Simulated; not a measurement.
**SnS2 (layers cut from the bulk crystal): the gap up the ladder of methods**

What gap does each level of theory give for SnS2 (layers cut from the bulk crystal), and in what time?

Main program and level: unnamed code; density functionals, hybrids and G0W0, plane waves, PAW.

## Step 1: The structure

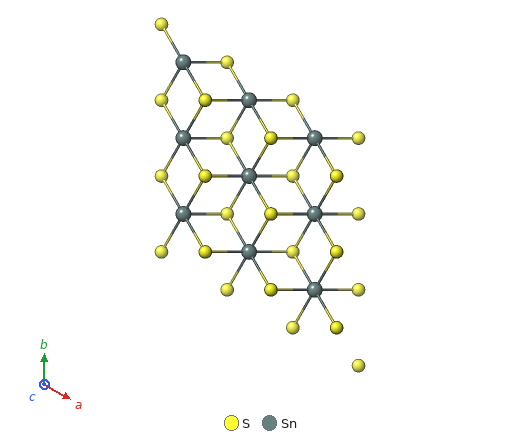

Start, viewed from above; sulfur yellow, tin teal. 3×3×1 cells are drawn. Bonds to atoms that aren't drawn are left out. Some periodic images of atoms are drawn too.

The cell holds 3 atoms: 2 S and 1 Sn. Cell: a = 3.667 Å, b = 3.667 Å, c = 29.100 Å, α = 90.0°, β = 90.0°, γ = 120.0°. It derives from SnS2. Vacuum lies along c.

The structure was relaxed with PBE-D3(BJ). At the settings of the band run the largest force is still 0.07 eV/Å. The runs that relaxed it are not among those shown. The Coulomb interaction is cut off across the vacuum.

The logs state that the PAW files were generated under PBE.

## Step 2: PBE on the 6×6×1 mesh

Levels along a band path and on the mesh show where this functional puts the band edges.

This step: DFT, PBE, plane waves, PAW; PAW set soft_1.

Input file input.yaml:

```yaml
crystal:
  lattice:
    - [3.6673868508, 0.0, 0.0]
    - [-1.8336934254, 3.1760501783, 0.0]
    - [0.0, 0.0, 29.1]
  atoms:
    - { symbol: S, position: [0.0, 0.0, 0.4490439203] }
    - { symbol: Sn, position: [0.3333333333, 0.6666666667, 0.5] }
    - { symbol: S, position: [0.6666666667, 0.3333333333, 0.5509560797] }
  periodic: [true, true, false]
kpoints:
  mp_grid: { grid: [6, 6, 1] }
  band_path:
    path:
      - [0, 0, 0]
      - [0.5, 0, 0]
      - [0.3333333333333, 0.3333333333333, 0]
      - [0, 0, 0]
    npoints: 10
hamiltonian:
  xc: pbe
  pseudopotentials: { kind: paw, paw: { folder: soft_1 } }
scf:
  occupations: { method: fermi_dirac, width: 0.02 }
  n_extra_bands: 5
output:
  eigenvalues: true
  forces: true
  stress: true
  write_density: true
  write_potential: true
  elf: true
  volumetric_format: npy
```

Launch:

```console
> dft run input.yaml --threads 4 --pin off --max-ram 17510MiB --backend cpu --events-out ev --progress --plain --runs-dir out
```

Numbers of over 12 decimals in the logs are rounded to 6 here.

Output:

```text
scf.n_extra_bands = 5 over 13 filled bands (N_el = 26.0): the run solves 18 bands
Engine: dft, aarch64-unknown-linux-gnu
Pseudopotentials: kind: paw
Pseudopotential: S, paw, valence charge 6, recommended cutoff 420 eV (normal), soft_1/S.paw
Pseudopotential: Sn, paw, valence charge 14, recommended cutoff 420 eV (normal), soft_1/Sn.paw
Functional definition: PBE
  parameter kappa = 0.804
  parameter beta = 0.066725
  exchange = pbe_x(kappa = kappa, mu = beta*pi^2/3)
  correlation = pbe_c(beta = beta)
Crystal: 3 atoms, lattice volume = 338.951 Å³
Basis set: ecut = 420 eV, 6577 PW (Γ), exchange–correlation on 50×50×400 points (8 copies of the dense FFT grid, shifted against one another)
Bands: 18, of which v1, the nominal top of the filled ones, is band 13 counted from 1 (12 counted from 0)
Symmetry: 12 space group operations
Space group: P-3m1 (ITA 164), of the structure as read, at distance tolerance 7.0e-5 Å
k-points: 7 of 36
Non-local potential: S, projectors of the file, l = 0: 2, l = 1: 2, l = 2: 1
Non-local potential: Sn, projectors of the file, l = 0: 2, l = 1: 2, l = 2: 2, l = 3: 1
PAW form: soft (Blöchl's): semilocal exchange-correlation on the pseudo side does not see the compensation charge
PAW one-centre angular grid: S, 110 points (default); XC on 64 Gauss nodes
PAW one-centre angular grid: Sn, 590 points (default); XC on 64 Gauss nodes
Initial density: superposition of atomic densities (neutral atoms: chi_scale 0, normalization atom)
Initial wavefunctions: pseudopotential atomic-orbital guess
Functional: x = pbe(κ = 0.804, μ = 0.219515), c = pbe(β = 0.066725)
SCF iter   1: F=—  HF=-7830.067916 eV  |F-HF|=—  |Δ(HF+E_count)|=         —  Δρ=1.83e-2  dr2=1.80e0  ethr=3.10e-3  ⟨swp⟩=16.6  Hψ=1340  notcnv=0
preconditioner: auto → none  [insulator: Δε(μ)=2.060 eV  Ē_g=16.015 eV  σ=0.020 eV  W_gap=1.00  n_scr=16 (ndim 8)  ℏωp=10.3 eV  f_vac=0.760  D(μ)=0.00/eV (n_scr^D=0)  ε∞_Penn≈1.4]
SCF iter   2: F=—  HF=-7829.627146 eV  |F-HF|=—  |Δ(HF+E_count)|=   4.41e-1  Δρ=8.56e-3  dr2=3.88e-1  ethr=3.10e-3  ⟨swp⟩=4.9  Hψ=406  notcnv=0  defer=7
SCF iter   3: F=—  HF=-7829.549607 eV  |F-HF|=—  |Δ(HF+E_count)|=   7.75e-2  Δρ=4.36e-3  dr2=6.63e-2  ethr=1.49e-3  ⟨swp⟩=4.6  Hψ=292  notcnv=0  defer=7
SCF iter   4: F=—  HF=-7829.543340 eV  |F-HF|=—  |Δ(HF+E_count)|=   6.27e-3  Δρ=1.81e-3  dr2=7.63e-3  ethr=2.55e-4  ⟨swp⟩=3.9  Hψ=279  notcnv=0  defer=7
SCF iter   5: F=—  HF=-7829.543435 eV  |F-HF|=—  |Δ(HF+E_count)|=   9.57e-5  Δρ=3.28e-4  dr2=2.52e-4  ethr=2.94e-5  ⟨swp⟩=3.6  Hψ=240  notcnv=0  defer=7
SCF iter   6: F=—  HF=-7829.543549 eV  |F-HF|=—  |Δ(HF+E_count)|=   1.14e-4  Δρ=6.73e-5  dr2=1.19e-5  ethr=9.71e-7  ⟨swp⟩=2.4  Hψ=227  notcnv=0  defer=7
SCF iter   7: F=—  HF=-7829.543555 eV  |F-HF|=—  |Δ(HF+E_count)|=   6.02e-6  Δρ=3.91e-5  dr2=4.80e-6  ethr=4.56e-8  ⟨swp⟩=3.4  Hψ=283  notcnv=0  defer=7
SCF iter   8: F=—  HF=-7829.543553 eV  |F-HF|=—  |Δ(HF+E_count)|=   2.37e-6  Δρ=1.94e-5  dr2=1.18e-6  ethr=1.85e-8  ⟨swp⟩=2.1  Hψ=182  notcnv=0  defer=7
SCF iter   9: F=-7829.543552 eV  HF=-7829.543552 eV  |F-HF|=5.66e-8  |Δ(HF+E_count)|=   6.66e-7  Δρ=4.11e-6  dr2=4.23e-8  ethr=3.85e-10  ⟨swp⟩=25.6  Hψ=1555  notcnv=0
SCF 1 converged in 9 iterations: F = -7829.543552 eV  dr2 = 4.23e-8
[...]
NSCF: frozen V_eff on 31 k-points
SCF converged after 9 iterations
Free energy (F): -7829.543552 eV
Harris-Foulkes:  -7829.543552 eV  (|F-HF|=5.66e-8)
Internal energy: -7829.543552 eV  (E = F + TS)
E sigma→0 (E₀):  -7829.543552 eV
Fermi energy:    -5.976818 eV
--- Per-component energies (eV) ---
  E_band       = -458.771048
  E_kinetic    = 378.595072
  E_local      = -32648.021083  (includes V_loc(G=0)·N_el)
  E_nonlocal   = 214.303981
  E_hartree    = 16093.296452
  E_xc         = -302.097809
  E_vxc        = -243.752362  (∫ρ·V_xc dr)
  E_paw        = -5589.119367  (= ΣΔE_a)
  E_vpaw       = -346.501094  (= ΣTr[D̂ρ^β])
  E_aug_tail   = 0.000294  (compensation charges beyond the density's cutoff)
  E_ewald      = 14023.498908
  E_smearing   = -0.000000  (= −TS)
  E_closure    = -0.000000  (closes the sum)
  Σ components = -7829.543552   (vs F -7829.543552, Δ=0.00e0)
--- Forces (eV/Å), atoms counted from 1 ---
  atom   1  S     -0.00000000    -0.00000000    -0.07258243
  atom   2  Sn     0.00000000     0.00000000     0.00000000
  atom   3  S      0.00000000     0.00000000     0.07258243
  max |Σ_I F_I| component: 1.85e-17 eV/Å
--- 2D stress c σ (N/m, compression-positive) ---
        1.000147       0.000000       0.000000
        0.000000       1.000147       0.000000
        0.000000       0.000000       0.000000
  P = ½ c Tr σ = 1.0001 N/m
--- Band table (eV; the first three rows and the last of 7) ---
  k-point 0: bands = [... 9 lower, -7.2362, -7.2362, -6.8593, -6.8593, -4.3454, -2.9139, -1.3097, -1.3097, ... 1 higher]
  k-point 1: bands = [... 9 lower, -7.8818, -7.8325, -7.4893, -6.7719, -3.8240, -2.0775, -1.1119 (-1.1119°), -0.7350, ... 1 higher]
  k-point 2: bands = [... 9 lower, -8.7770, -8.6648, -7.2877, -6.9272, -4.6850, -1.8252, -0.5615, -0.1601, ... 1 higher]
  k-point 6: bands = [... 9 lower, -10.2938, -9.8851, -7.4114, -7.4114, -4.1058, -0.6364, -0.6364, 0.7746, ... 1 higher]
  ° read free of the cell's end (the report's vacuum.weakly_bound_levels)
```

Elapsed: 2.6 s, on 4 threads of Arm Neoverse V1, shared host; peak memory 0.57 GiB; 9.3 s of CPU time.

The column dr2 measures how far the density is from self-consistency, as an energy; F and HF (Harris–Foulkes) agree once it is small.

Numbers from this step:

| Item | Value |
| --- | --- |
| filled bands | 13 |
| gap | 1.572 eV |
| valence top at | k = (0.150, 0.000, 0.000) |
| conduction bottom at | M |
| least direct gap | 1.831 eV |
| cell height | 29.10 Å |
| thickness between outer atoms | 2.966 Å |
| ionisation potential (top face) | 6.767 eV |
| electron affinity (top face) | 5.196 eV |

Over mesh and path the gap is 1.572 eV, from k = (0.150, 0.000, 0.000) to k = (0.500, 0.000, 0.000). The least direct gap found is 1.831 eV, at k = (0.500, 0.000, 0.000). On the 6×6×1 mesh alone the same run gives 1.576 eV, so that mesh misses an edge of PBE: 1.576 − 1.572 = +0.004 eV.

## Step 3: PBE+SOC on the 6×6×1 mesh

This run has two-component orbitals with spin-orbit coupling.

This step: DFT, PBE with spin-orbit coupling, plane waves, PAW; PAW set soft_1.

Input file input.yaml:

```yaml
crystal:
  lattice:
    - [3.6673868508, 0.0, 0.0]
    - [-1.8336934254, 3.1760501783, 0.0]
    - [0.0, 0.0, 29.1]
  atoms:
    - { symbol: S, position: [0.0, 0.0, 0.4490439203] }
    - { symbol: Sn, position: [0.3333333333, 0.6666666667, 0.5] }
    - { symbol: S, position: [0.6666666667, 0.3333333333, 0.5509560797] }
  periodic: [true, true, false]
kpoints:
  mp_grid: { grid: [6, 6, 1] }
  band_path:
    path:
      - [0.0, 0.0, 0.0]
      - [0.5, 0.0, 0.0]
      - [0.3333333333, 0.3333333333, 0.0]
      - [0.15, 0.0, 0.0]
    npoints: 1
hamiltonian:
  xc: pbe
  pseudopotentials: { kind: paw_fr, paw: { folder: soft_1 } }
scf:
  occupations: { method: fixed }
  n_extra_bands: 10
magnetization:
  noncollinear: true
  spin_orbit: true
output:
  eigenvalues: true
  forces: true
  stress: true
```

Output:

```text
[...]
non-collinear run that drives no moment, with spin-orbit: no starting moment large enough to seed its density (crystal.atoms[].spin), no starting occupations that ask for one, no magnetisation constraint and no magnetic field, so the semilocal B_xc is pinned to zero
Crystal: 3 atoms, lattice volume = 338.951 Å³
Basis set: ecut = 420 eV, 6577 PW (Γ), exchange–correlation on 50×50×400 points (8 copies of the dense FFT grid, shifted against one another)
Bands: 36, of which v1, the nominal top of the filled ones, is band 26 counted from 1 (25 counted from 0)
Symmetry: 12 space group operations + 12 with time reversal
[...]
k-points: 7 of 36
Projection manifold: j_resolved (fully-relativistic pseudo-atomic orbitals)
[...]
--- Forces (eV/Å), atoms counted from 1 ---
  atom   1  S      0.00000000    -0.00000000    -0.06896772
  atom   2  Sn     0.00000000     0.00000000     0.00000000
  atom   3  S      0.00000000     0.00000000     0.06896772
  max |Σ_I F_I| component: 0.00e0 eV/Å
--- 2D stress c σ (N/m, compression-positive) ---
        0.980496      -0.000000       0.000000
        0.000000       0.980496       0.000000
        0.000000       0.000000       0.000000
  P = ½ c Tr σ = 0.9805 N/m
--- Band table (eV; the first three rows and the last of 7) ---
  k-point 0: bands = [... 22 lower, -6.8803, -6.8803, -6.8341, -6.8341, -4.3397, -4.3397, -2.9524, -2.9524, ... 6 higher]
  k-point 1: bands = [... 22 lower, -7.4842, -7.4842, -6.7691, -6.7691, -3.8211, -3.8211, -2.1208, -2.1208, ... 6 higher]
  k-point 2: bands = [... 22 lower, -7.2875, -7.2875, -6.9240, -6.9240, -4.6813, -4.6813, -1.8461, -1.8461, ... 6 higher]
  k-point 6: bands = [... 22 lower, -7.4154, -7.4154, -7.4046, -7.4046, -4.1011, -4.1011, -0.7566, -0.7566, ... 6 higher]
  ° read free of the cell's end (the report's vacuum.weakly_bound_levels)
[key lines of the parts left out:]
SCF converged after 9 iterations
Magnetization: |M| = 0.0000 μB,  M = (+0.0000, +0.0000, +0.0000) μB
Free energy (F): -7831.690363 eV
Fermi energy:    -6.769083 eV
```

Run time: 8.2 s. Hardware: 4 threads; peak memory 1.1 GiB; 31 s of CPU time.

This step gave:

| Item | Value |
| --- | --- |
| gap | 1.575 eV |
| valence top at | k = (0.150, 0.000, 0.000) |
| conduction bottom at | M |
| least direct gap | 1.833 eV |
| cell height | 29.10 Å |
| thickness between outer atoms | 2.966 Å |
| ionisation potential (top face) | 6.765 eV |
| electron affinity (top face) | 5.190 eV |

Over mesh and listed points the gap is 1.575 eV, from k = (0.150, 0.000, 0.000) to k = (0.500, 0.000, 0.000). The least direct gap found is 1.833 eV, at k = (0.500, 0.000, 0.000). On the 6×6×1 mesh alone the same run gives 1.579 eV, so that mesh misses an edge of PBE+SOC: 1.579 − 1.575 = +0.004 eV. PBE+SOC against PBE: 1.575 − 1.572 = +0.003 eV, with the same mesh, set of files (read in its fully relativistic form for the spin-orbit run) and cutoff, and both edges at the same k points. The spin-orbit run sees mesh and listed points alone, so its gap is an upper bound: the coupling can move an edge off these points, and the change over the zone, its sign included where it is small, is not known.

## Step 4: HSE06 on the 6×6×1 mesh

HSE06 mixes in a quarter of exact exchange at short range.

This step: DFT, HSE06, plane waves, PAW; PAW set soft_1.

input.yaml, the sections that differ from step 3:

```yaml
hamiltonian:
  xc: hse06
  pseudopotentials: { kind: paw, paw: { folder: soft_1 } }
scf:
  occupations: { method: fixed }
  n_extra_bands: 5
output:
  eigenvalues: true
  write_density: true
  write_potential: true
  elf: true
  volumetric_format: npy
# crystal, kpoints: as in step 3
# magnetization: removed
```

Output:

```text
[...]
davidson cushion auto → on  (no smearing: the cushion is to keep the highest requested band from converging to the state above it; pin scf.eigensolver.cushion to override)
Crystal: 3 atoms, lattice volume = 338.951 Å³
Basis set: ecut = 420 eV, 6577 PW (Γ)
Bands: 18, of which v1, the nominal top of the filled ones, is band 13 counted from 1 (12 counted from 0)
Symmetry: 12 space group operations
[...]
k-points: 7 of 36
[...]
k-point 0: bands = [... 9 lower, -7.9246, -7.9246, -7.4911, -7.4911, -4.0571, -2.6166, -0.8694, -0.8694, ... 1 higher]
  k-point 1: bands = [... 9 lower, -8.6251, -8.5447, -8.2429, -7.3962, -3.5077, -1.7256, -0.7179, -0.2366, ... 1 higher]
  k-point 2: bands = [... 9 lower, -9.6305, -9.4828, -8.0292, -7.5687, -4.4483, -1.4542, -0.1909, 0.3944, ... 1 higher]
  k-point 6: bands = [... 9 lower, -11.2764, -10.8164, -8.1406, -8.1406, -3.7985, -0.1800, -0.1800, 1.4254, ... 1 higher]
  the weakly bound empty levels are not read free of the cell's end (exact_exchange)
[key lines of the parts left out:]
Free energy (F): -7834.751711 eV
Fermi energy:    -7.396228 eV
```

The job ended after 50 s (4 threads; peak memory 4.2 GiB).

Numbers from this step:

| Item | Value |
| --- | --- |
| gap | 2.392 eV |
| valence top at | k = (0.150, 0.000, 0.000) |
| conduction bottom at | M |
| least direct gap | 2.680 eV |
| ionisation potential (top face) | 7.392 eV |
| electron affinity (top face) | 5.000 eV |
| exact-exchange fraction | 0.25 |

Over mesh and listed points the gap is 2.392 eV, from k = (0.150, 0.000, 0.000) to k = (0.500, 0.000, 0.000). The least direct gap found is 2.680 eV, at k = (0.500, 0.000, 0.000). On the 6×6×1 mesh alone the same run gives 2.396 eV, so that mesh misses an edge of HSE06: 2.396 − 2.392 = +0.004 eV. HSE06 against PBE: 2.392 − 1.572 = +0.820 eV, with the same mesh, files and cutoff, and both edges at the same k points. The program's warnings for this run: xc potential rough in thin density.

## Step 5: G0W0@PBE, 6×6×1 mesh, 403 empty bands, screening to 65 eV, PAW set soft_1 files

G0W0 replaces the xc potential by a self-energy built once from the orbitals of the start. Levels are corrected in the window of bands that the input names, at points of the mesh.

This step: G0W0 on PBE, plane waves, PAW; PAW set soft_1.

Input file input.yaml:

```yaml
crystal:
  lattice:
    - [3.6673868508, 0.0, 0.0]
    - [-1.8336934254, 3.1760501783, 0.0]
    - [0.0, 0.0, 29.1]
  atoms:
    - { symbol: S, position: [0.0, 0.0, 0.4490439203] }
    - { symbol: Sn, position: [0.3333333333, 0.6666666667, 0.5] }
    - { symbol: S, position: [0.6666666667, 0.3333333333, 0.5509560797] }
  periodic: [true, true, false]
kpoints:
  mp_grid: { grid: [6, 6, 1] }
hamiltonian:
  xc: pbe
  pseudopotentials: { kind: paw, paw: { folder: soft_1 } }
scf:
  occupations: { method: fixed }
  convergence: { dr2_threshold: 1.0e-10 }
gw:
  n_empty_bands: 403
  ecut_chi: 65.0
  qp_bands: [v2, c2]
  qp_kpoints: band_edges
  screening: { model: contour_deformation }
```

Output:

```text
[...]
Crystal: 3 atoms, lattice volume = 338.951 Å³
Basis set: ecut = 420 eV, 6577 PW (Γ)
Bands: 17, of which v1, the nominal top of the filled ones, is band 13 counted from 1 (12 counted from 0)
Symmetry: 12 space group operations
[...]
k-points: 7 of 36
[...]
1    15     -2.0774    -7.8066    -3.7336   -12.2598  0.7753    -1.3480    -1.3577  root
[...]
6    12     -7.4113   -17.7217     2.3163   -14.7849  0.7184    -8.0445    -8.0318  root
     6    13     -7.4113   -17.7217     2.3163   -14.7849  0.7184    -8.0445    -8.0318  root
     6    14     -4.1058   -11.1434    -3.1787   -15.2349  0.7506    -3.1724    -3.1931  root
     6    15     -0.6363    -7.7874    -4.0203   -12.6442  0.7714     0.2227     0.2002  root
[key lines of the parts left out:]
SCF converged after 11 iterations
Free energy (F): -7829.543579 eV
Fermi energy:    -6.771825 eV
```

Wall time 1.7 min (4 threads); peak memory 2.3 GiB; 6.5 min of CPU time.

This step gave:

* bands summed: 416
* plane waves in the screening matrix: 429
* G0W0 gap over the corrected points: 2.853 eV
* k of the valence top: 0, 0.1667, 0
* k of the conduction bottom: 0, -0.5, 0
* starting gap on the mesh: 1.576 eV
* Z at the valence top: 0.7322
* Z at the conduction bottom: 0.7674
* least direct G0W0 gap over the corrected points: 3.146 eV

Over all 7 irreducible mesh points the G0W0 gap is 2.853 eV, from k = (0.000, 0.167, 0.000) to k = (0.000, -0.500, 0.000). The PBE gap of this run on the mesh is 1.576 eV. The two states that bound the G0W0 gap lie that far apart at the start, so the correction of the gap is 2.853 − 1.576 = +1.277 eV.

## Step 6: The ladder

Each gap is the least one over the points named; times are wall times on shared hosts, not benchmarks. A G0W0 time includes the run's own self-consistent start. Runs with listed points see these and the mesh alone, so an edge that moves elsewhere is missed. Rows marked * are further runs, not shown as steps, whose inputs differ from the G0W0 step on the same start in the columns given; solver thresholds can differ too. Symmetry makes (0.500, 0.000, 0.000) and (0.000, -0.500, 0.000) one point.

| level | mesh | files, cutoff | bands summed, screening | points | gap (eV) | valence top | conduction bottom | least direct gap (eV) | time |
| --- | --- | --- | --- | --- | --- | --- | --- | --- | --- |
| PBE | 6×6×1 | soft_1 PAW, 420 eV | - | mesh and path | 1.572 | (0.150, 0.000, 0.000) | (0.500, 0.000, 0.000) | 1.831 | 2.6 s |
| PBE+SOC | 6×6×1 | soft_1 PAW, 420 eV | - | mesh and listed points | 1.575 | (0.150, 0.000, 0.000) | (0.500, 0.000, 0.000) | 1.833 | 8.2 s |
| HSE06 | 6×6×1 | soft_1 PAW, 420 eV | - | mesh and listed points | 2.392 | (0.150, 0.000, 0.000) | (0.500, 0.000, 0.000) | 2.680 | 50 s |
| G0W0@PBE* | 6×6×1 | soft_1 PAW, 420 eV | 179, 36 eV | all 7 irreducible mesh points | 2.867 | (0.000, 0.167, 0.000) | (0.000, -0.500, 0.000) | 3.176 | 24 s |
| G0W0@PBE | 6×6×1 | soft_1 PAW, 420 eV | 416, 65 eV | all 7 irreducible mesh points | 2.853 | (0.000, 0.167, 0.000) | (0.000, -0.500, 0.000) | 3.146 | 1.7 min |

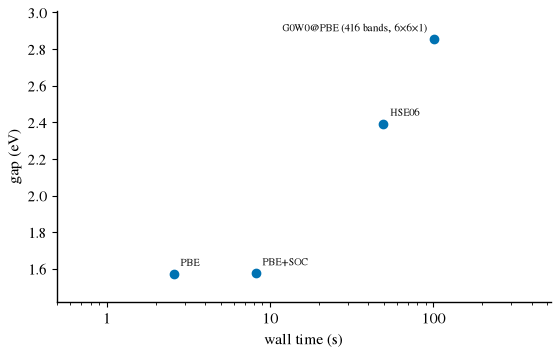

Gap against wall time for the runs shown as steps.

## Step 7: Outcome

```yaml
pbe_over_mesh_and_path: 1.572 eV
pbe_soc_over_mesh_and_listed_points: 1.575 eV
hse06_over_mesh_and_listed_points: 2.392 eV
g0w0_pbe_416_bands_6x6x1_over_all_7_irreducible_mesh_points: 2.853 eV
known_limits: finite bands, screening cutoff and k mesh; no spin-orbit coupling in G0W0; screening cutoff under 40 eV in some runs
```

In words: The rows run from 1.572 eV (PBE) to 2.867 eV (G0W0@PBE (179 bands, 6×6×1)). They differ in bands and screening cutoff of G0W0 and the points over which the gap was sought as well as in level, so only pairs that share these are like for like. PBE+SOC against PBE: 1.575 − 1.572 = +0.003 eV, with the same mesh, set of files (read in its fully relativistic form for the spin-orbit run) and cutoff, and both edges at the same k points. The spin-orbit run sees mesh and listed points alone, so its gap is an upper bound: the coupling can move an edge off these points, and the change over the zone, its sign included where it is small, is not known. HSE06 against PBE: 2.392 − 1.572 = +0.820 eV, with the same mesh, files and cutoff, and both edges at the same k points. G0W0@PBE (416 bands, 6×6×1) moves the gap of its own start on the mesh by 2.853 − 1.576 = +1.277 eV, between the same two levels. Over mesh and path, PBE puts the valence top at k = (0.150, 0.000, 0.000), where no G0W0 correction was computed. The G0W0 gap over the whole zone is therefore not known from this run; at its settings it can only be equal to or under the 2.853 eV found, and no correction is carried over from another point. For the start itself the gap is 1.572 eV over mesh and path and 1.576 eV on the mesh of the G0W0 run. What spin-orbit coupling does to the G0W0 levels was not computed, so no sum with the G0W0 gap is formed. For G0W0@PBE: from 179 bands and 36 eV to 416 bands and 65 eV the gap moves by 2.853 − 2.867 = −0.014 eV; bands and screening cutoff rise together, so their parts are not told apart. Two runs can't test a law of convergence, so the limit is not known. The G0W0 runs are scalar-relativistic. No pair of G0W0 runs that differ in the mesh alone is shown (6×6×1 is a supercell whose nearest images lie 22 Å apart), so the error from the mesh is not known here. G0W0 is shown with one set of atomic data (soft_1 PAW), so the error from the files is not known here. A screening cutoff under 40 eV is crude: G0W0@PBE with 179 bands at 36 eV.

[Paths, hosts, dates, memory and timing lines, banners, echoed tables and standing remarks are left out of the program output.]

[Logs are printed without paths, hosts, clocks, repeated set-up lines and the standing remarks that a program may print on its own settings, such as how far it seeks lower states.]

[Runs of the session that timed out or met a known fault of the program may be left out.]

[Cells called generated may have been cut or substituted from an entry of the Crystallography Open Database or the Materials Project.]

[Hosts, paths, dates, database ids (printed as entryN), source tags and the programs' standing remarks are cut or masked in the printed files.]
